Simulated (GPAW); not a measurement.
# A GW chain in GPAW: CaO2 (I4/mmm), part 2 of 2

How does a plane-wave GW calculation on CaO2 (I4/mmm) run from the first input to the gap?

GPAW 26.7.0; LDA and many-body steps on it, plane waves. Known limits of the many-body steps: not at the basis limit; coarse k mesh.

So far. Step 3 (Bands along the symmetry lines): The gap is 2.730 eV, −0.017 eV from the run before at this level. Step 4 (Empty states on the mesh, 4×4×4 mesh, 52 bands): On this mesh the gap is 2.908 eV. The earlier step found 2.747 eV, so this mesh misses an edge.

### Step 5. Screening and self-energy, 4×4×4 mesh, 42 bands, screening to 65 eV

G0W0 replaces the xc potential by the self-energy, built once from these orbitals. Only a window of levels is corrected, while the sums run over the empty bands that the input names.

This step: G0W0 on LDA, plane waves, PAW.

Input file run.py:

```python
import json
import numpy as np
from gpaw.mpi import world
from gpaw.response.g0w0 import G0W0

gw = G0W0('full.gpw',
    filename='gw',
    kpts=[0, 4, 12],
    bands=(9, 13),
    ecut=65,
    nbands=42,
    integrate_gamma='WS',
    ppa=True)
gw.calculate()
res = {mode: {k: v for k, v in r.items() if k != 'sigma_eskwn'}
       for mode, r in gw.all_results.items()}

if world.rank == 0:
    with open('result.json', 'w') as f:
        json.dump(res, f, default=lambda x: x.tolist())
```

Command:

```
$ mpirun -n 4 gpaw python run.py
```

Numbers of over 12 decimals in the logs are rounded to 6 here.

What it wrote:

```text
Using integrator: PointIntegrator
FrequencyGridDescriptor(from 0.000+0.000j to 0.000+27.211j eV, 2 points)
Nonperiodic BCs:  [False False False]
Using integrator: PointIntegrator
FrequencyGridDescriptor(from 0.000+0.000j to 0.000+27.211j eV, 2 points)
Nonperiodic BCs:  [False False False]
  ___  _ _ _
 |   || | | |
 | | || | | |
 |__ ||_____|
 |___|

BZ k-points: Symmetries present (total): 16

  [... matrices ...]
64 k-points: 4 x 4 x 4 Monkhorst-Pack grid + [1/8,1/8,1/8]
13 k-points in the irreducible part of the Brillouin zone
       k-points in crystal coordinates                weights
   0:     0.00000000    0.00000000    0.00000000          1/64
   1:     0.25000000   -0.25000000    0.00000000          4/64
   2:     0.25000000   -0.25000000    0.25000000          4/64
   3:     0.25000000    0.00000000    0.00000000          8/64
   4:     0.25000000    0.25000000   -0.25000000          2/64
   5:     0.25000000    0.25000000    0.25000000          2/64
   6:     0.50000000    0.00000000    0.25000000          8/64
   7:     0.50000000    0.00000000    0.50000000          4/64
   8:     0.50000000    0.25000000    0.25000000         16/64
   9:     0.50000000    0.25000000    0.50000000          8/64
          ...
  12:     0.50000000    0.50000000    0.50000000          1/64

Distributing spins, k-points and bands (1 x 3 x 4) over 4 processes
Number of blocks: 1

Quasi particle states:
k-points (IBZ indices): [0, 4, 12]
Band range: (9, 13)
  [... matrices ...]
Computational parameters:
Plane wave cut-off: 65 eV
Number of bands: 42
Coulomb cutoff: None
Broadening: 0.1 eV

fxc modes: GW
Kernel: RPA
Using Godby-Needs plasmon-pole approximation:
  Fitting energy: i*E0, E0 = 1.000 Hartree
Summing all q:

Calculating screened Coulomb potential
No Coulomb truncation
FrequencyGridDescriptor(from 0.000+0.000j to 0.000+27.211j eV, 2 points)
Removing empty qpoint cache files...

Calculating chi0 body with:
    Ground state adapter containing:
    Number of spins: 1
    Number of kpoints: 64
    Number of irreducible kpoints: 13
    Number of completely occupied states: 11
    Number of partially occupied states: 11
    Occupied states memory: 2.3203125 M / cpu

    Linear response parametrization:
    q_c: [0.0, 0.0, 0.0]
    Number of frequency points: 2
    Planewave cutoff: 65.0
    Number of bands: 42
    Number of planewaves: 37
    Broadening (eta): 1e-06
    comm.size: 4
    kncomm.size: 4
    blockcomm.size: 1

    Memory estimate of potentially large arrays:
        chi0_wGG: 0.041779 M / cpu
Integrating chi0 body.

Symmetries of q_c:
    Direct symmetries (Uq -> q): 16
    Indirect symmetries (TUq -> q): 0
In total 16 allowed symmetries.

  [... matrices ...]
13 groups of equivalent kpoints. 79.6875% reduction.

Integral kind: response function
Integrating chi0 head and wings.

Symmetries of q_c:
    Direct symmetries (Uq -> q): 16
    Indirect symmetries (TUq -> q): 0
In total 16 allowed symmetries.

  [... matrices ...]
13 groups of equivalent kpoints. 79.6875% reduction.

Integral kind: response function wings

Calculating chi0 body with:
    Ground state adapter containing:
    Number of spins: 1
    Number of kpoints: 64
    Number of irreducible kpoints: 13
    Number of completely occupied states: 11
    Number of partially occupied states: 11
    Occupied states memory: 2.3203125 M / cpu

    Linear response parametrization:
[... the further q-points ...]

Results:
f:      Occupation numbers
eps:     KS-eigenvalues [eV]
vxc:     KS vxc [eV]
exx:     Exact exchange [eV]
sigma:   Self-energies [eV]
dsigma:  Self-energy derivatives
Z:       Renormalization factors
qp:      QP-energies [eV]

k-point 0 (0): (0.000, 0.000, 0.000)                GW
band       f     eps     vxc     exx   sigma  dsigma       Z      qp
                                                                   GW
   9   1.000   3.869 -19.742 -25.346   4.716  -0.255   0.797   3.161
  10   1.000   3.869 -19.742 -25.346   4.716  -0.255   0.797   3.161
  11   0.000   8.555 -14.399  -7.079  -4.028  -0.173   0.852  11.361
  12   0.000   9.425 -22.223 -14.053  -4.237  -0.289   0.776  12.477

k-point 1 (4): (0.250, 0.250, -0.250)                GW
band       f     eps     vxc     exx   sigma  dsigma       Z      qp
                                                                   GW
   9   1.000   4.482 -20.700 -26.225   4.769  -0.257   0.796   3.880
  10   1.000   4.482 -20.700 -26.225   4.769  -0.257   0.796   3.880
  11   0.000   7.927 -19.194 -12.312  -3.728  -0.229   0.814  10.494
  12   0.000   8.230 -13.910  -6.842  -3.950  -0.171   0.854  10.894

k-point 2 (12): (0.500, 0.500, 0.500)                GW
band       f     eps     vxc     exx   sigma  dsigma       Z      qp
                                                                   GW
   9   1.000   5.019 -21.534 -27.003   4.819  -0.255   0.797   4.502
  10   1.000   5.019 -21.534 -27.003   4.819  -0.255   0.797   4.502
  11   0.000   7.946 -13.550  -6.672  -3.888  -0.169   0.856  10.504
  12   0.000   7.952 -19.783 -12.929  -3.757  -0.236   0.809  10.459
```

Wall time 21 s (4 MPI ranks of Arm Neoverse V1, shared host); peak memory 1.2 GiB.

Numbers from this step:

```yaml
g0w0_gap_on_the_points_computed: 5.957 eV
least_direct_g0w0_gap_on_the_computed_points: 5.957 eV
z_at_the_valence_top: 0.7967
z_at_the_conduction_bottom: 0.8093
starting_gap_on_the_mesh: 2.908 eV
k_of_the_valence_top: 0.5, 0.5, 0.5
k_of_the_conduction_bottom: 0.5, 0.5, 0.5
```

The gap on the mesh goes from 2.91 eV to 5.96 eV, a correction of +3.05 eV. The start differs from the 2.75 eV found before because the two sample other k points.

Limits: finite bands, cutoff and mesh; coarse k mesh. v1 is the top filled band, c1 the lowest empty one. Levels before and after the correction, in eV, zero at the valence-band top of each column:

|  | conduction bottom | valence top |
| --- | --- | --- |
| Kohn-Sham | 2.91 | 0.00 |
| G0W0 | 5.96 | 0.00 |

|  | level | energy (eV) |
| --- | --- | --- |
| Kohn-Sham | (0.5 0.5 0.5) v2-v1 | 0.000 |
| Kohn-Sham | (0.5 0.5 0.5) c1 | 2.927 |
| Kohn-Sham | (0.5 0.5 0.5) c2 | 2.932 |
| G0W0 | (0.5 0.5 0.5) v2-v1 | 0.000 |
| G0W0 | (0.5 0.5 0.5) c1 | 6.002 |
| G0W0 | (0.5 0.5 0.5) c2 | 5.957 |

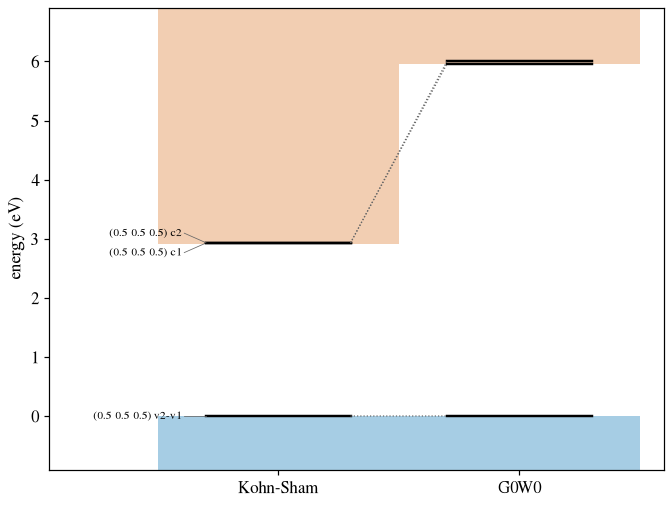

Levels before and after the correction. Shaded: valence and conduction bands.

### Step 6. Where the time went

Times are wall times on 4 MPI ranks of Arm Neoverse V1, shared host, good to a factor of about two.

| step | time | share | memory (GiB) |
| --- | --- | --- | --- |
| ground state | 15 s | 27 % | 0.67 |
| bands along the symmetry lines | 11 s | 19 % | 0.71 |
| empty states on the mesh | 11 s | 18 % | 0.69 |
| screening and self-energy | 21 s | 36 % | 1.2 |

### Step 7. What came out

| Quantity | Value |
| --- | --- |
| LDA gap | 2.73 eV, indirect |
| G0W0 gap on the mesh | 5.96 eV |
| G0W0 gap over the zone (rigid shift) | 5.78 eV |
| GW settings | 4×4×4 mesh, 42 bands, screening to 65 eV, Godby-Needs plasmon pole |
| known limits | not at the basis limit; coarse k mesh |

**Reading.** G0W0 moves the gap on the mesh from 2.91 eV to 5.96 eV (+3.05 eV), with Z of 0.80 and 0.81 at the edges. The mesh misses the band edges by 0.18 eV in all; a rigid shift gives 5.78 eV for the zone. Only 3 of the mesh's irreducible points were corrected, so a valley elsewhere could overtake. Bands and cutoff are finite, so the gap is not at the basis limit. The miss can reach some tenths of an eV and take either sign; the mesh is an error of its own. These stock PAW sets were not made for GW. In the G0W0 run levels were corrected at 3 k points alone, so a gap called «on the mesh» is the least over those, and an edge elsewhere would be missed. A denser mesh or path gives a starting gap of 2.73 eV: the GW mesh misses a band edge, so its gaps are not the fundamental one. The 4×4×4 mesh is coarse for this cell, which bears on the long-range parts of exchange and screening.

[Paths, hosts, dates, memory and timing lines, banners, echoed tables and standing remarks are left out of the program output.]

[Logs are printed without paths, hosts, clocks, repeated set-up lines and the standing remarks that a program may print on its own settings, such as how far it seeks lower states.]

[Runs of the session that timed out or met a known fault of the program may be left out.]

[Hosts, paths, dates, database ids (printed as entryN), source tags and the programs' standing remarks are cut or masked in the printed files.]
